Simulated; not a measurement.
# CH5BS2: single points with varied inputs, part 2 of 2

Gaussian basis; the settings change from run to run. The steps go on from the part before.

## 7. B2GP-PLYP/cc-pVTZ

This run has atoms shaken by 0.08 Å, the search for lower states set to full.

Contents of in.yaml:

```yaml
crystal:
  periodic: [false, false, false]
  atoms:
    - {symbol: C, position_ang: [-0.500074, 0.633550, 0.761705]}
    - {symbol: B, position_ang: [-0.490653, -0.331229, -0.466614]}
    - {symbol: S, position_ang: [0.701736, -1.923768, -0.093785]}
    - {symbol: S, position_ang: [1.416547, -0.561155, -1.313397]}
    - {symbol: H, position_ang: [0.340985, 0.541514, 1.515737]}
    - {symbol: H, position_ang: [-0.687900, 1.626571, 0.483212]}
    - {symbol: H, position_ang: [-1.548806, 0.363623, 1.338611]}
    - {symbol: H, position_ang: [-1.109683, -0.613753, -1.335598]}
    - {symbol: H, position_ang: [2.204896, 0.169516, -0.328459]}
basis:
  gaussian: {orbitals: cc-pVTZ}
hamiltonian: {xc: {name: B2GP-PLYP}}
scf: {lower_state_search: full}
output: {forces: true}
```

On the command line:

```bash
$ dft run in.yaml --threads 2 --pin off --events-out ev --progress --plain --max-ram 4352MiB
```

The log of the run:

```text
Functional definition: B2GP-PLYP
  name "B2GP-PLYP"
  cite "Karton, Tarnopolsky, Lamère, Schatz & Martin, J. Phys. Chem. A 112, 12868 (2008) doi:10.1021/jp801805p"
  cite "Becke, Phys. Rev. A 38, 3098 (1988) doi:10.1103/PhysRevA.38.3098"
  cite "Lee, Yang & Parr, Phys. Rev. B 37, 785 (1988) doi:10.1103/PhysRevB.37.785"
  parameter a = 0.65
  parameter c = 0.36
  exchange = (1 - a)*b88_x + a*exact_x
  correlation = (1 - c)*lyp_c + c*(mp2_os + mp2_ss)
1121 factors; integrals over basis functions are off by at most 1.1e-3 eV
mean field evaluation 1: about -23444.2859 eV, gradient 3.5e1 eV
mean field evaluation 2: about -23444.5233 eV, gradient 3.5e1 eV
mean field evaluation 4: about -23447.7322 eV, gradient 2.9e0 eV
mean field evaluation 8: about -23447.7649 eV, gradient 6.1e-2 eV
mean field evaluation 16: about -23447.7649 eV, gradient 8.3e-5 eV
mean field -23447.76490708 eV, -861.6894668693 hartree, gradient 3.4e-6 eV, S^2 0.000000; 0 other end points of the search recorded, 0 dependent functions left out
12 core orbitals not correlated: weight in the atoms' cores, before any rotation towards them, 1.000 or more for the frozen orbitals, at most 0.000 for the correlated occupied ones
reference -23447.76502725 eV, -861.6894712855 hartree; 12, 12 occupied and 174, 174 virtual orbitals, 1121 factors
second order -20.58178692 eV of doubles, -0.00000000 eV of singles
the calculation of the forces begins
Total energy: -23455.17447054 eV, -861.9617633042 hartree
Atom 0 at    -0.500074     0.633550     0.761705 Å, force    -2.462337    -1.601655     2.137516 eV/Å
Atom 1 at    -0.490653    -0.331229    -0.466614 Å, force     3.336477    -0.997659     2.240516 eV/Å
Atom 2 at     0.701736    -1.923768    -0.093785 Å, force    -1.567084    -1.434709     0.995603 eV/Å
Atom 3 at     1.416547    -0.561155    -1.313397 Å, force     1.996264     2.626142     0.442704 eV/Å
Atom 4 at     0.340985     0.541514     1.515737 Å, force    -1.086126     0.068314    -1.135836 eV/Å
Atom 5 at    -0.687900     1.626571     0.483212 Å, force     0.102873     1.601078    -0.273261 eV/Å
Atom 6 at    -1.548806     0.363623     1.338611 Å, force     2.611949     0.467082    -1.107727 eV/Å
Atom 7 at    -1.109683    -0.613753    -1.335598 Å, force    -1.827296    -0.029200    -1.628289 eV/Å
Atom 8 at     2.204896     0.169516    -0.328459 Å, force    -1.104721    -0.699393    -1.671226 eV/Å
Dipole moment:     0.151941     0.353236     0.006768 e Å
```

Wall time 14 s (2 threads of Intel Xeon 6975P-C, shared host); peak memory 0.63 GiB.

Largest force 4.141 eV/Å, dipole 1.85 D.

## 8. r2SCANh/def2-mTZVP

Set apart from the defaults: finite nuclei, D4 dispersion.

Contents of in.yaml:

```yaml
crystal:
  periodic: [false, false, false]
  atoms:
    - {symbol: C, position_ang: [-0.558471, 0.625805, 0.692362]}
    - {symbol: B, position_ang: [-0.405497, -0.431449, -0.465170]}
    - {symbol: S, position_ang: [0.606744, -2.015206, -0.162226]}
    - {symbol: S, position_ang: [1.424015, -0.531607, -1.319017]}
    - {symbol: H, position_ang: [0.288432, 0.643648, 1.384664]}
    - {symbol: H, position_ang: [-0.714587, 1.637318, 0.306067]}
    - {symbol: H, position_ang: [-1.448129, 0.376795, 1.281120]}
    - {symbol: H, position_ang: [-1.198936, -0.521850, -1.356244]}
    - {symbol: H, position_ang: [2.095028, 0.170046, -0.378555]}
basis:
  gaussian: {orbitals: def2-mTZVP, nuclear_model: gaussian}
hamiltonian: {xc: {name: r2SCANh}, dispersion: d4}
output: {forces: true}
```

Launched as before.

The log of the run:

```text
Functional definition: r2SCANh
  name "r2SCANh"
  cite "Bursch, Neugebauer, Ehlert & Grimme, J. Chem. Phys. 156, 134105 (2022) doi:10.1063/5.0086040"
  cite "Furness, Kaplan, Ning, Perdew & Sun, J. Phys. Chem. Lett. 11, 8208 (2020) doi:10.1021/acs.jpclett.0c02405"
  cite "Furness, Kaplan, Ning, Perdew & Sun, J. Phys. Chem. Lett. 11, 9248 (2020) doi:10.1021/acs.jpclett.0c03077"
  parent r2scan
  parameter a = 0.1
  parameter k0 = 0.174
  parameter k1 = 0.065
  parameter a1 = 4.9479
  exchange = (1 - a)*r2scan_x(k0 = k0, k1 = k1, a1 = a1) + a*exact_x
  correlation = r2scan_c
918 factors; integrals over basis functions are off by at most 1.0e-3 eV
mean field evaluation 1: about -23455.3432 eV, gradient 5.8e1 eV
mean field evaluation 2: about -23403.0452 eV, gradient 1.1e2 eV
mean field evaluation 4: about -23463.4366 eV, gradient 1.1e1 eV
mean field evaluation 8: about -23463.7529 eV, gradient 3.4e-1 eV
mean field evaluation 16: about -23463.8299 eV, gradient 7.2e-5 eV
mean field -23463.82994971 eV, -862.2798462968 hartree, gradient 8.0e-5 eV, S^2 0.000000; 0 other end points of the search recorded, 0 dependent functions left out
the calculation of the forces begins
reference -23463.82996031 eV, -862.2798466860 hartree; 24, 24 occupied and 73, 73 virtual orbitals, 918 factors
Total energy: -23463.88477725 eV, -862.2818611715 hartree
Atom 0 at    -0.558471     0.625805     0.692362 Å, force     0.013451    -0.034036    -0.057952 eV/Å
Atom 1 at    -0.405497    -0.431449    -0.465170 Å, force    -0.276807     0.082859    -0.032383 eV/Å
Atom 2 at     0.606744    -2.015206    -0.162226 Å, force    -0.191653    -0.558629     0.345484 eV/Å
Atom 3 at     1.424015    -0.531607    -1.319017 Å, force     0.287387     0.313217    -0.516086 eV/Å
Atom 4 at     0.288432     0.643648     1.384664 Å, force    -0.039259     0.021858     0.008727 eV/Å
Atom 5 at    -0.714587     1.637318     0.306067 Å, force     0.004231    -0.015988     0.032558 eV/Å
Atom 6 at    -1.448129     0.376795     1.281120 Å, force     0.036691     0.025192    -0.002334 eV/Å
Atom 7 at    -1.198936    -0.521850    -1.356244 Å, force     0.039915     0.019171     0.086738 eV/Å
Atom 8 at     2.095028     0.170046    -0.378555 Å, force     0.126045     0.146356     0.135248 eV/Å
Dipole moment:     0.312457     0.308463     0.018296 e Å
```

Wall time 3.1 s (2 threads of Intel Xeon 6975P-C, shared host).

Largest force 0.684 eV/Å, dipole 2.11 D.

## 9. r2SCAN50/ANO-RCC-VTZP

Set apart from the defaults: a point charge of 0.50 e beside it, the search for lower states set to full.

Edit in.yaml of step 8 so:

```diff
@@ -13,4 +13,4 @@
 basis:
-  gaussian: {orbitals: def2-mTZVP, nuclear_model: gaussian}
-hamiltonian: {xc: {name: r2SCANh}, dispersion: d4}
-output: {forces: true}
+  gaussian: {orbitals: ANO-RCC-VTZP, point_charges: [{charge: 0.50, position_ang: [6.023, 0.449, -0.451]}]}
+hamiltonian: {xc: {name: r2SCAN50}}
+scf: {lower_state_search: full}
```

The command is unchanged.

The log of the run:

```text
Functional definition: r2SCAN50
  name "r2SCAN50"
  cite "Bursch, Neugebauer, Ehlert & Grimme, J. Chem. Phys. 156, 134105 (2022) doi:10.1063/5.0086040"
  cite "Furness, Kaplan, Ning, Perdew & Sun, J. Phys. Chem. Lett. 11, 8208 (2020) doi:10.1021/acs.jpclett.0c02405"
  cite "Furness, Kaplan, Ning, Perdew & Sun, J. Phys. Chem. Lett. 11, 9248 (2020) doi:10.1021/acs.jpclett.0c03077"
  parent r2scan
  parameter a = 0.5
  parameter k0 = 0.174
  parameter k1 = 0.065
  parameter a1 = 4.9479
  exchange = (1 - a)*r2scan_x(k0 = k0, k1 = k1, a1 = a1) + a*exact_x
  correlation = r2scan_c
1661 factors; their error is unknown
mean field evaluation 1: about -23519.8565 eV, gradient 4.1e1 eV
mean field evaluation 2: about -23520.6288 eV, gradient 3.5e1 eV
mean field evaluation 4: about -23523.9262 eV, gradient 1.6e0 eV
mean field evaluation 8: about -23523.9303 eV, gradient 1.0e-1 eV
mean field evaluation 16: about -23524.3036 eV, gradient 2.3e-4 eV
mean field -23524.30359140 eV, -864.5022116384 hartree, gradient 2.9e-5 eV, S^2 0.000000; 0 other end points of the search recorded, 0 dependent functions left out
reference -23524.30360321 eV, -864.5022120721 hartree; 24, 24 occupied and 174, 174 virtual orbitals, 1661 factors
Total energy: -23524.30360321 eV, -864.5022120721 hartree
Relativity: scalar
```

It took 8 s on 2 threads of Intel Xeon 6975P-C, shared host; peak memory 0.49 GiB.

## 10. PBE-QIDH/pcseg-2

This run has high accuracy.

Edit in.yaml of step 9 so:

```diff
@@ -13,4 +13,4 @@
 basis:
-  gaussian: {orbitals: ANO-RCC-VTZP, point_charges: [{charge: 0.50, position_ang: [6.023, 0.449, -0.451]}]}
-hamiltonian: {xc: {name: r2SCAN50}}
-scf: {lower_state_search: full}
+  gaussian: {orbitals: pcseg-2}
+hamiltonian: {xc: {name: PBE-QIDH}}
+accuracy: high
```

Launched as before.

The log of the run:

```text
Functional definition: PBE-QIDH
  name "PBE-QIDH"
  cite "Brémond, Sancho-García, Pérez-Jiménez & Adamo, J. Chem. Phys. 141, 031101 (2014) doi:10.1063/1.4890314"
  cite "Perdew, Burke & Ernzerhof, Phys. Rev. Lett. 77, 3865 (1996) doi:10.1103/PhysRevLett.77.3865"
  parameter a = 3^(-1/3)
  parameter c = 1/3
  exchange = (1 - a)*pbe_x + a*exact_x
  correlation = (1 - c)*pbe_c + c*(mp2_os + mp2_ss)
3608 factors; integrals over basis functions are off by at most 5.4e-9 eV
mean field evaluation 1: about -23441.9680 eV, gradient 3.9e1 eV
mean field evaluation 2: about -23442.1159 eV, gradient 3.9e1 eV
mean field evaluation 4: about -23446.0128 eV, gradient 2.9e0 eV
mean field evaluation 8: about -23446.0440 eV, gradient 6.5e-2 eV
mean field evaluation 16: about -23446.0440 eV, gradient 1.0e-4 eV
mean field -23446.04401132 eV, -861.6262251165 hartree, gradient 4.8e-8 eV, S^2 0.000000; 0 other end points of the search recorded, 0 dependent functions left out
12 core orbitals not correlated: weight in the atoms' cores, before any rotation towards them, 1.000 or more for the frozen orbitals, at most 0.000 for the correlated occupied ones
reference -23446.04401260 eV, -861.6262251637 hartree; 12, 12 occupied and 174, 174 virtual orbitals, 3608 factors
second order -19.45189503 eV of doubles, -0.00000000 eV of singles
Total energy: -23452.52797761 eV, -861.8645064829 hartree
```

Run time: 22 s. Hardware: 2 threads of Intel Xeon 6975P-C, shared host; peak memory 1.1 GiB.

## 11. The runs in one table

```
                level  charge  multiplicity               geometry  functions  energy (eV)   time
       B3LYP5/cc-pVTZ       0             1                relaxed        198   -23463.836  2.8 s
      PBE-QIDH/STO-3G       0             1                relaxed         33   -23187.855  0.6 s
      PBE/aug-pcseg-2      -1             2                 shaken        307   -23455.497   25 s
    BLYP/x2c-TZVPPall       0             1                relaxed        216   -23526.873  3.5 s
  r2SCAN0/def2-mTZVPP       0             1                 shaken        117   -23459.117  2.7 s
    B2GP-PLYP/cc-pVTZ       0             1                 shaken        198   -23455.174   14 s
   r2SCANh/def2-mTZVP       0             1                relaxed         97   -23463.885  3.1 s
r2SCAN50/ANO-RCC-VTZP       0             1  relaxed, point charge        198   -23524.304    8 s
     PBE-QIDH/pcseg-2       0             1                relaxed        198   -23452.528   22 s
```

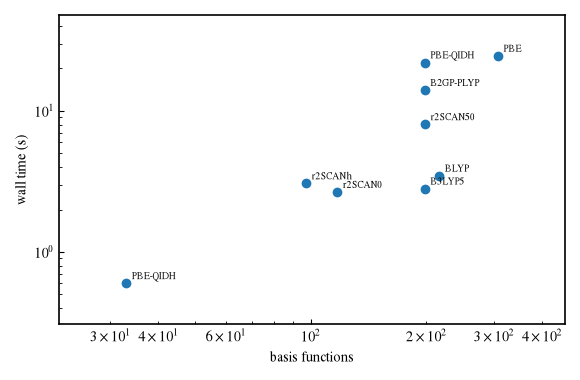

Wall time against the number of basis functions (shared host).

## 12. What came out

The summary covers parts 1 to 2.

| quantity | value |
| --- | --- |
| runs | 9 |
| quickest | PBE-QIDH/STO-3G, 0.6 s |
| slowest | PBE/aug-pcseg-2, 25 s |
| spread of total energies, same state and geometry | 339.0 eV |
| dipole, same state and geometry | 1.79 to 2.28 D |

In words: Run time spans a factor of 41, from PBE-QIDH/STO-3G to PBE/aug-pcseg-2. The jobs differ in tasks and options as well as level. The totals spread over 339 eV; they can't be compared across methods or bases. Some of these runs are scalar-relativistic and others not, which shifts the totals of all-electron atoms past neon by eV; core potentials, where a basis has them, take the core out of the total altogether. At the PBE0-D4/def2-TZVP geometry and in the same state, runs without warnings or point charges leave forces up to 2.00 eV/Å (PBE-QIDH/STO-3G), against 4.1 eV/Å where the atoms were moved. At that geometry and state the dipole changes by 28 % between the lowest and highest value.
